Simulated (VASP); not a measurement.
# A VASP study of FeSi (SCAN): structure first, properties next, part 3 of 9

Aim: relax FeSi with SCAN, compute its properties on that cell and hold them against experiment. Left out of this account: 1 further run (phonons: its modes failed a check). The start is a computed cell from the Materials Project.

VASP 6.6.1, plane waves and PAW; the level of theory is named at each step.

Still holding for the runs below: The magnetic state follows from one typed start and may not be the lowest.

So far. Step 2 (Full relaxation (SCAN)): It ends with a largest force of 0.005 eV/Å and a pressure of -0.03 GPa. Step 3 (Density, ELF and potential (SCAN)): In this run the pressure is -0.02 GPa, small enough to go on.

## 4. Band structure (SCAN)

Level of this step: SCAN, spin-polarised from a ferromagnetic start; plane waves and PAW (Fe, Si) (VASP).

The mesh alone shows little of the dispersion and can miss band extrema, so KPOINTS_OPT adds a path through the symmetry points after the self-consistent cycle.

INCAR

```
SYSTEM = FeSi
PREC = Accurate
ENCUT = 400
EDIFF = 1E-06
NELM = 100
ISMEAR = 0
SIGMA = 0.05
LREAL = .FALSE.
ALGO = Normal
METAGGA = SCAN
LASPH = .TRUE.
NBANDS = 51
ISPIN = 2
MAGMOM = 1.207 1.207 1.207 1.207 -0.087 -0.087 -0.087 -0.087
LMAXMIX = 4
LORBIT = 11
LWAVE = .FALSE.
LCHARG = .FALSE.
KPAR = 4
```

POSCAR

```
FeSi
1.0
    4.4148076307      0.0000000000      0.0000000000
    0.0000000000      4.4148076307      0.0000000000
    0.0000000000      0.0000000000      4.4148076307
Fe Si
4 4
Direct
    0.8598900321      0.6401099679      0.3598900321
    0.6401099679      0.3598900321      0.8598900321
    0.3598900321      0.8598900321      0.6401099679
    0.1401099679      0.1401099679      0.1401099679
    0.1551726265      0.3448273735      0.6551726265
    0.3448273735      0.6551726265      0.1551726265
    0.6551726265      0.1551726265      0.3448273735
    0.8448273735      0.8448273735      0.8448273735
```

KPOINTS

```
Automatic mesh
0
Gamma
5 5 5
0 0 0
```

KPOINTS_OPT

```
Line mode
12
Line-mode
Reciprocal
  0.00000000   0.00000000   0.00000000 GAMMA
  0.00000000   0.50000000   0.00000000 X

  0.00000000   0.50000000   0.00000000 X
  0.50000000   0.50000000   0.00000000 M

  0.50000000   0.50000000   0.00000000 M
  0.00000000   0.00000000   0.00000000 GAMMA

  0.00000000   0.00000000   0.00000000 GAMMA
  0.50000000   0.50000000   0.50000000 R

  0.50000000   0.50000000   0.50000000 R
  0.00000000   0.50000000   0.00000000 X

  0.50000000   0.50000000   0.00000000 M
  0.50000000   0.50000000   0.50000000 R
```

Potentials, in the order of the species: Fe and Si (PBE family, release 64).

On the command line:

```console
mpirun -np 4 vasp_std
```

The program printed:

```text
[banner, memory and clock lines left out]
running    4 mpi-ranks, on    1 nodes
 distrk:  each k-point on    1 cores,    4 groups
 distr:  one band on    1 cores,    1 groups

 POSCAR found type information on POSCAR FeSi
 POSCAR found :  2 types and       8 ions
 [... a notice as in an earlier step ...]

 LDA part: xc-table for (None), standard interpolation
 POSCAR, INCAR and KPOINTS ok, starting setup
 FFT: planning ... GRIDC
 FFT: planning ... GRID_SOFT
 FFT: planning ... GRID
 WAVECAR not read
 entering main loop
       N       E                     dE             d eps       ncg     rms          rms(c)
DAV:   1     0.253083521164E+03    0.25308E+03   -0.15536E+04  2244   0.883E+02
DAV:   2    -0.100102693768E+03   -0.35319E+03   -0.31783E+03  2264   0.246E+02
DAV:   3    -0.128639818409E+03   -0.28537E+02   -0.25928E+02  2526   0.812E+01
DAV:   4    -0.129492159564E+03   -0.85234E+00   -0.84534E+00  2704   0.148E+01
DAV:   5    -0.129513449895E+03   -0.21290E-01   -0.21271E-01  2656   0.200E+00    0.380E+01
DAV:   6    -0.128246540134E+03    0.12669E+01   -0.57581E+01  2693   0.109E+02    0.320E+01
DAV:   7    -0.114723317193E+03    0.13523E+02   -0.24999E+01  2733   0.694E+01    0.851E+00
DAV:   8    -0.115622278746E+03   -0.89896E+00   -0.22883E+00  2334   0.678E+00    0.450E+00
DAV:   9    -0.115497396559E+03    0.12488E+00   -0.28115E-01  3282   0.514E+00    0.178E+00
DAV:  10    -0.115488375313E+03    0.90212E-02   -0.67882E-02  2818   0.160E+00    0.546E-01
DAV:  11    -0.115487819274E+03    0.55604E-03   -0.10841E-02  2674   0.685E-01    0.276E-01
DAV:  12    -0.115487000764E+03    0.81851E-03   -0.13065E-03  2480   0.206E-01    0.130E-01
DAV:  13    -0.115487159195E+03   -0.15843E-03   -0.25541E-04  2778   0.959E-02    0.594E-02
DAV:  14    -0.115487165617E+03   -0.64219E-05   -0.67451E-05  2866   0.578E-02    0.179E-02
DAV:  15    -0.115487174287E+03   -0.86697E-05   -0.12751E-05  2632   0.218E-02    0.907E-03
DAV:  16    -0.115487176206E+03   -0.19197E-05   -0.22520E-06  2140   0.887E-03    0.516E-03
DAV:  17    -0.115487175404E+03    0.80241E-06   -0.41468E-07  1428   0.479E-03
   1 F= -.11548718E+03 E0= -.11548520E+03  d E =-.395886E-02  mag=     4.1429
 Start KPOINTS_OPT (optional k-point list driver)
k-point batch [1-11\72]
       N       E                     dE             ncg
DAV:   1     0.730931384805E+04    0.29451E+04     2244
DAV:   2     0.354215063568E+04   -0.37672E+04     2260
DAV:   3     0.325086891341E+04   -0.29128E+03     2558
DAV:   4     0.324316656358E+04   -0.77023E+01     2640
DAV:   5     0.324299578636E+04   -0.17078E+00     2589
DAV:   6     0.324299024594E+04   -0.55404E-02     2704
DAV:   7     0.324299003293E+04   -0.21301E-03     2608
DAV:   8     0.324299002385E+04   -0.90859E-05     2672
DAV:   9     0.324299002351E+04   -0.33714E-06     1896
[...]
k-point batch [67-72\72]
       N       E                     dE             ncg
DAV:   1     0.105597931651E+05   -0.48343E+04     1224
DAV:   2     0.847633114750E+04   -0.20835E+04     1232
DAV:   3     0.831558015360E+04   -0.16075E+03     1387
DAV:   4     0.831092297154E+04   -0.46572E+01     1362
DAV:   5     0.831082026264E+04   -0.10271E+00     1434
DAV:   6     0.831081690333E+04   -0.33593E-02     1463
DAV:   7     0.831081677362E+04   -0.12970E-03     1458
DAV:   8     0.831081676811E+04   -0.55100E-05     1450
DAV:   9     0.831081676791E+04   -0.20153E-06      893
```

The job ended after 2.5 min (4 MPI ranks of Intel Xeon 6975P-C (Granite Rapids), shared host; peak memory 1 GiB).

From OUTCAR (step 4):

```text
 Found     11 irreducible k-points:

   k-points           NKPTS =     11   k-points in BZ     NKDIM =     11   number of bands    NBANDS=     51

   NELECT =      48.0000    total number of electrons

 E-fermi :  10.1339

 k-point     2 :       0.2000    0.0000    0.0000
  band No.  band energies     occupation
    ...
     22       8.8858      1.00000
     23       8.9882      1.00000
     24       9.1655      1.00000
     25       9.6116      1.00000
     26       9.7523      1.00000
     27      10.6475      0.00000
     28      12.1539      0.00000
     29      12.2552      0.00000
     30      12.5358      0.00000
     31      12.8098      0.00000
    ...

 k-point     3 :       0.4000    0.0000    0.0000
  band No.  band energies     occupation
    ...
     22       8.7447      1.00000
     23       9.1201      1.00000
     24       9.1238      1.00000
     25       9.4405      1.00000
     26       9.4704      1.00000
     27      11.0634      0.00000
     28      11.4223      0.00000
     29      11.7718      0.00000
     30      11.9120      0.00000
     31      14.1027      0.00000
    ...

 k-point     4 :       0.2000    0.2000    0.0000
  band No.  band energies     occupation
    ...
     22       8.7307      1.00000
     23       8.9289      1.00000
     24       9.1364      1.00000
     25       9.4783      1.00000
     26       9.8050      1.00000
     27      10.7525      0.00000
     28      12.0415      0.00000
     29      12.1992      0.00000
     30      12.5075      0.00000
     31      12.9176      0.00000
    ...

 k-point     5 :       0.4000    0.2000    0.0000
  band No.  band energies     occupation
    ...
     22       8.5841      1.00000
     23       8.9460      1.00000
     24       9.1126      1.00000
     25       9.2868      1.00000
     26       9.5320      1.00000
     27      11.2836      0.00000
     28      11.7783      0.00000
     29      11.9686      0.00000
     30      12.5683      0.00000
     31      13.2229      0.00000
    ...

  Total       -0.0153952     -0.0153952     -0.0153952     -0.0000000      0.0000000     -0.0000000
  in kB       -0.2866566     -0.2866566     -0.2866566     -0.0000000      0.0000000     -0.0000000
  external PRESSURE =      -0.2866566 kB  Pullay stress =       0.0000000 kB

 POSITION                                       TOTAL-FORCE (eV/Angst)
 -----------------------------------------------------------------------------------
      3.79625      2.82596      1.58885         0.002676     -0.002676      0.002676
      2.82596      1.58885      3.79625        -0.002676      0.002676      0.002676
      1.58885      3.79625      2.82596         0.002676      0.002676     -0.002676
      0.61856      0.61856      0.61856        -0.002676     -0.002676     -0.002676
      0.68506      1.52235      2.89246         0.000693     -0.000693      0.000693
      1.52235      2.89246      0.68506        -0.000693      0.000693      0.000693
      2.89246      0.68506      1.52235         0.000693      0.000693     -0.000693
      3.72975      3.72975      3.72975        -0.000693     -0.000693     -0.000693
 -----------------------------------------------------------------------------------
    total drift:                               -0.000006     -0.000001     -0.000000

  FREE ENERGIE OF THE ION-ELECTRON SYSTEM (eV)
  ---------------------------------------------------
  free  energy   TOTEN  =      -115.4871754040 eV

  energy  without entropy=     -115.4832165429  energy(sigma->0) =     -115.48519597

[... 13 parts as in an earlier step ...]

[... 6 further parts left out ...]
```

Numbers from this step:

| Quantity | Value |
| --- | --- |
| SCF cycles | 17 |
| bands | 51 |
| pressure | -0.02867 GPa |

Spin up. Electronic bands along the path, in eV, zero at the Fermi level; # counts the bands kept:

```csv
point,#22,#23,#24,#25,#26,#27,#28,#29
Γ,-1.17,-1.17,-0.25,-0.25,-0.25,2.89,2.89,2.89
X,-0.97,-0.97,-0.75,-0.75,1.04,1.04,1.65,1.65
M,-1.41,-1.41,-0.15,-0.15,0.55,0.55,2.37,2.37
Γ,-1.17,-1.17,-0.25,-0.25,-0.25,2.89,2.89,2.89
R,-1.48,-1.48,-0.44,-0.44,-0.44,-0.44,5.85,5.85
X,-0.97,-0.97,-0.75,-0.75,1.04,1.04,1.65,1.65
jump to M,-1.41,-1.41,-0.15,-0.15,0.55,0.55,2.37,2.37
R,-1.48,-1.48,-0.44,-0.44,-0.44,-0.44,5.85,5.85
```

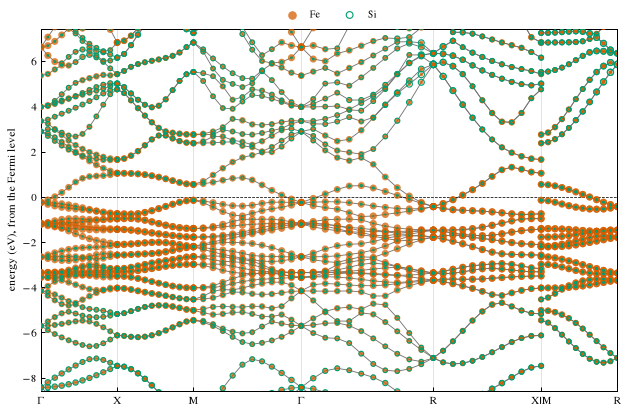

Electronic bands along the path; dots are coloured as in the legend, and their area grows with the weight.

Spin down. Electronic bands along the path, in eV, zero at the Fermi level; # counts the bands kept:

```csv
point,#18,#19,#20,#21,#22,#23,#24,#25
Γ,-1.97,0.12,0.12,0.12,0.42,0.42,1.54,1.54
X,-0.93,-0.93,0.01,0.01,0.40,0.40,1.05,1.05
M,-0.84,-0.84,-0.77,-0.77,0.08,0.08,1.39,1.39
Γ,-1.97,0.12,0.12,0.12,0.42,0.42,1.54,1.54
R,-0.40,-0.40,-0.36,-0.36,-0.36,-0.36,1.29,1.29
X,-0.93,-0.93,0.01,0.01,0.40,0.40,1.05,1.05
jump to M,-0.84,-0.84,-0.77,-0.77,0.08,0.08,1.39,1.39
R,-0.40,-0.40,-0.36,-0.36,-0.36,-0.36,1.29,1.29
```

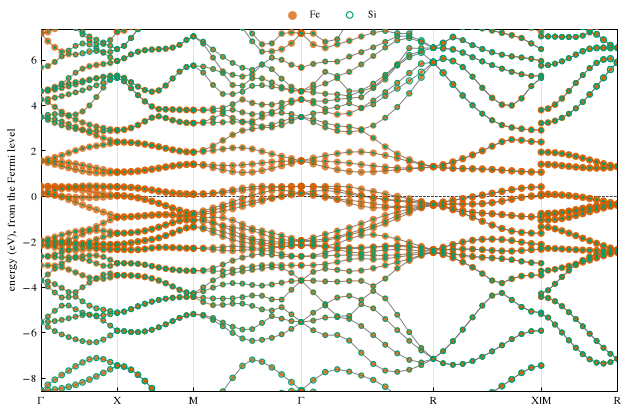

Electronic bands along the path; dots are coloured as in the legend, and their area grows with the weight.

There is no gap at this level.

Spin up: of the bands kept, 2 cross the Fermi level on this path. Spin down: of the bands kept, 5 cross the Fermi level on this path.

## 5. Density of states (SCAN)

Here the states are counted by energy and projected on the atoms. The mesh is finer than in the run before.

INCAR, as its differences from that of step 4:

```diff
@@ -5,3 +5,3 @@
 NELM = 100
-ISMEAR = 0
+ISMEAR = -5
 SIGMA = 0.05
@@ -19 +19,2 @@
 KPAR = 4
+NEDOS = 2001
```

POSCAR is that of step 4.

KPOINTS

```
Automatic mesh
0
Gamma
8 8 8
0 0 0
```

On the command line:

```console
mpirun -np 4 vasp_std
```

The program printed:

```text
[... set-up lines as in an earlier step ...]
 entering main loop
       N       E                     dE             d eps       ncg     rms          rms(c)
DAV:   1     0.253137800943E+03    0.25314E+03   -0.15402E+04  9180   0.882E+02
DAV:   2    -0.996274752450E+02   -0.35277E+03   -0.31711E+03  9226   0.247E+02
DAV:   3    -0.128614587810E+03   -0.28987E+02   -0.26434E+02 10432   0.815E+01
DAV:   4    -0.129489811179E+03   -0.87522E+00   -0.86743E+00 11138   0.148E+01
DAV:   5    -0.129511593360E+03   -0.21782E-01   -0.21753E-01 11002   0.201E+00    0.380E+01
DAV:   6    -0.128241588204E+03    0.12700E+01   -0.57883E+01 11056   0.109E+02    0.319E+01
DAV:   7    -0.114722445158E+03    0.13519E+02   -0.25304E+01 11185   0.695E+01    0.858E+00
DAV:   8    -0.115628811235E+03   -0.90637E+00   -0.23012E+00  9613   0.696E+00    0.434E+00
DAV:   9    -0.115492236958E+03    0.13657E+00   -0.29785E-01 13536   0.530E+00    0.166E+00
DAV:  10    -0.115481876776E+03    0.10360E-01   -0.58560E-02 10787   0.142E+00    0.621E-01
DAV:  11    -0.115480338324E+03    0.15385E-02   -0.99401E-03 11360   0.641E-01    0.244E-01
DAV:  12    -0.115479674120E+03    0.66420E-03   -0.10375E-03  9994   0.189E-01    0.112E-01
DAV:  13    -0.115479760845E+03   -0.86725E-04   -0.24738E-04 11139   0.941E-02    0.403E-02
DAV:  14    -0.115479803824E+03   -0.42978E-04   -0.54240E-05 10454   0.509E-02    0.161E-02
DAV:  15    -0.115479802618E+03    0.12055E-05   -0.96968E-06 10462   0.177E-02    0.972E-03
DAV:  16    -0.115479814592E+03   -0.11974E-04   -0.18598E-06  8684   0.766E-03    0.511E-03
DAV:  17    -0.115479811725E+03    0.28665E-05   -0.27769E-07  5319   0.334E-03    0.187E-03
DAV:  18    -0.115479814468E+03   -0.27431E-05   -0.69724E-08  5247   0.210E-03    0.727E-04
DAV:  19    -0.115479815177E+03   -0.70904E-06   -0.22803E-08  5145   0.938E-04
   1 F= -.11547982E+03 E0= -.11547982E+03  d E =0.000000E+00  mag=     4.0497
 -----------------------------------------------------------------------------
|                                                                             |
|           W    W    AA    RRRRR   N    N  II  N    N   GGGG   !!!           |
|           W    W   A  A   R    R  NN   N  II  NN   N  G    G  !!!           |
|           W    W  A    A  R    R  N N  N  II  N N  N  G       !!!           |
|           W WW W  AAAAAA  RRRRR   N  N N  II  N  N N  G  GGG   !            |
|           WW  WW  A    A  R   R   N   NN  II  N   NN  G    G                |
|           W    W  A    A  R    R  N    N  II  N    N   GGGG   !!!           |
|                                                                             |
|     Tetrahedron method does not include variations of the Fermi             |
|     occupations, so forces and stress will be inaccurate. We suggest        |
|     using a different smearing scheme ISMEAR = 1 or 2 for metals in         |
|     relaxations.                                                            |
|                                                                             |
 -----------------------------------------------------------------------------
```

Wall time 2.6 min (4 MPI ranks); peak memory 1.2 GiB.

OUTCAR, selected parts (step 5):

```text
   k-points           NKPTS =     45   k-points in BZ     NKDIM =     45   number of bands    NBANDS=     51

   NELECT =      48.0000    total number of electrons

 E-fermi :  10.1096

 spin component 1
 k-point     1 :       0.0000    0.0000    0.0000
  band No.  band energies     occupation
    ...
     23       8.9769      1.00000
     24       8.9769      1.00000
     25       9.8956      1.00000
     26       9.8957      1.00000
     27       9.8959      0.52134
     28      13.0243      0.00000
     29      13.0244      0.00000
     30      13.0245      0.00000
     31      13.4905      0.00000
     32      13.4906      0.00000
    ...

 k-point     2 :       0.1250    0.0000    0.0000
  band No.  band energies     occupation
    ...
     22       8.9477      1.00000
     23       8.9860      1.00000
     24       9.1302      1.00000
     25       9.6944      1.00000
     26       9.8436      1.00000
     27      10.2800      0.00630
     28      12.4506      0.00000
     29      12.6185      0.00000
     30      12.9375      0.00000
     31      13.0100      0.00000
    ...

  Total       -0.1447239     -0.1447239     -0.1447239      0.0000000      0.0000000      0.0000000
  in kB       -2.6947321     -2.6947321     -2.6947321      0.0000000      0.0000000      0.0000000
  external PRESSURE =      -2.6947321 kB  Pullay stress =       0.0000000 kB

 POSITION                                       TOTAL-FORCE (eV/Angst)
 -----------------------------------------------------------------------------------
      3.79625      2.82596      1.58885         0.005729     -0.005729      0.005729
      2.82596      1.58885      3.79625        -0.005729      0.005729      0.005729
      1.58885      3.79625      2.82596         0.005729      0.005729     -0.005729
      0.61856      0.61856      0.61856        -0.005729     -0.005729     -0.005729
      0.68506      1.52235      2.89246         0.010240     -0.010240      0.010240
      1.52235      2.89246      0.68506        -0.010240      0.010240      0.010240
      2.89246      0.68506      1.52235         0.010240      0.010240     -0.010240
      3.72975      3.72975      3.72975        -0.010240     -0.010240     -0.010240
 -----------------------------------------------------------------------------------
    total drift:                               -0.000006     -0.000001     -0.000000

  FREE ENERGIE OF THE ION-ELECTRON SYSTEM (eV)
  ---------------------------------------------------
  free  energy   TOTEN  =      -115.4798151773 eV

  energy  without entropy=     -115.4798151773  energy(sigma->0) =     -115.47981518

 magnetization (x)
# of ion       s       p       d       tot
------------------------------------------
    1        0.008  -0.002   1.175   1.181
    2        0.008  -0.002   1.175   1.181
    3        0.008  -0.002   1.175   1.181
    4        0.008  -0.002   1.175   1.181
    5       -0.021  -0.065   0.000  -0.085
    6       -0.021  -0.065   0.000  -0.085
    7       -0.021  -0.065   0.000  -0.085
    8       -0.021  -0.065   0.000  -0.085
--------------------------------------------------
tot         -0.052  -0.265   4.700   4.383

[... 7 parts as in an earlier step ...]

[... 14 further parts left out ...]
```

With tetrahedra the forces and stress of a metal are not exact derivatives of the energy.

This step gave:

```
SCF cycles                                        : 19
irreducible k-points                              : 45
free energy (TOTEN)                               : -115.4798 eV
Fermi energy                                      : 10.11 eV
pressure                                          : -0.2695 GPa
moment of the cell, from the last line of the log : 4.050 μB
DOS at the Fermi level                            : 3.942 states/eV/cell
```

The density of states has structure finer than the step of the table below, so its rows give means over 1 eV, whole bins alone (the curve runs from -12.0 to 3.99 eV). Peaks (eV: height): total up -3.2: 7.69, -2.9: 6.63, -2.0: 5.66, -1.7: 8.16; total down -2.3: 10.6, -1.7: 5.01, 0.1: 5.49, 1.3: 6.43; Fe d up -3.2: 5.41, -2.9: 4.59, -2.0: 4.85, -1.7: 7.21; Fe d down -2.3: 6.24, 0.1: 4.86, 1.1: 4.84, 1.3: 5.68; Si p up -5.2: 0.552, -4.7: 0.402, -4.3: 0.612, -2.9: 0.432.

States under -12.0 eV and over 4.0 eV are left out. Density of states against energy, zero at the Fermi level; means over each step; 7 of 12 lines; values in states/eV/cell:

```csv
energy (eV),total up,total down,Fe d up,Fe d down,Si p up,Si p down,Fe p up
-11,0.796,0.804,0.0304,0.0291,0.0325,0.0335,0.0805
-10,0.400,0.392,0.0283,0.0279,0.0214,0.0272,0.0431
-9,1.08,1.03,0.134,0.108,0.0866,0.0836,0.0904
-8,0.679,0.608,0.134,0.0970,0.0506,0.0467,0.0523
-7,0.965,0.786,0.204,0.118,0.149,0.134,0.0642
-6,1.38,1.35,0.401,0.278,0.238,0.275,0.0966
-5,1.87,1.45,0.766,0.379,0.283,0.281,0.146
-4,3.50,1.73,2.19,0.674,0.316,0.292,0.204
-3,5.36,2.90,3.80,1.50,0.277,0.345,0.303
-2,4.51,4.75,3.80,3.18,0.123,0.301,0.111
-1,3.78,3.13,3.29,2.58,0.0731,0.0921,0.107
0,1.16,4.06,0.921,3.57,0.0551,0.0542,0.0519
1,1.32,1.99,0.843,1.79,0.121,0.0494,0.0820
2,1.33,1.49,0.725,1.14,0.127,0.0904,0.0669
3,1.75,1.91,0.724,1.18,0.224,0.143,0.0930
```

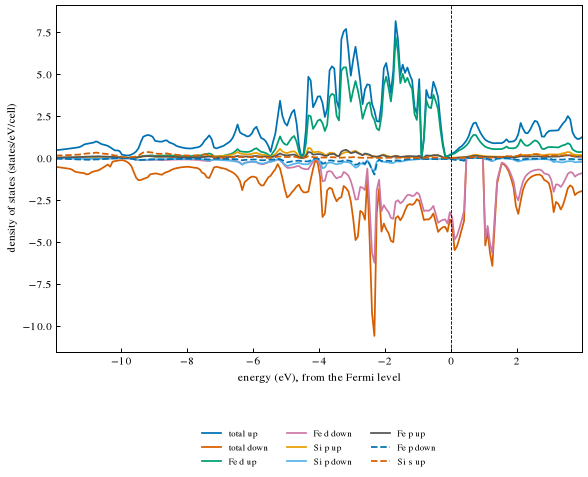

Density of states against energy. Down spins are drawn negative.

The finer mesh and the other smearing move the Fermi level by -0.02 eV from the 5×5×5 run, a small shift, which tests the Fermi level alone. Of the states within 0.3 eV of the Fermi level, the largest shares in the PAW spheres are Fe d 88 %. The rest lies in smaller channels or between the spheres.

(Part 3 of 9 ends here.)

[Lines on the potential files, build, host, timing and source positions are cut from VASP's logs without a mark.]

[Logs are printed without paths, hosts, clocks, repeated set-up lines and the standing remarks that a program may print on its own settings, such as how far it seeks lower states.]

[Hosts, paths, dates, database ids (printed as entryN), source tags and the programs' standing remarks are cut or masked in the printed files.]

[A measured line is paired with the nearest computed mode of its activity, which favours agreement.]

[In band tables of VASP the shares of atoms and orbitals are scaled to a sum of 1 inside the atoms' spheres.]
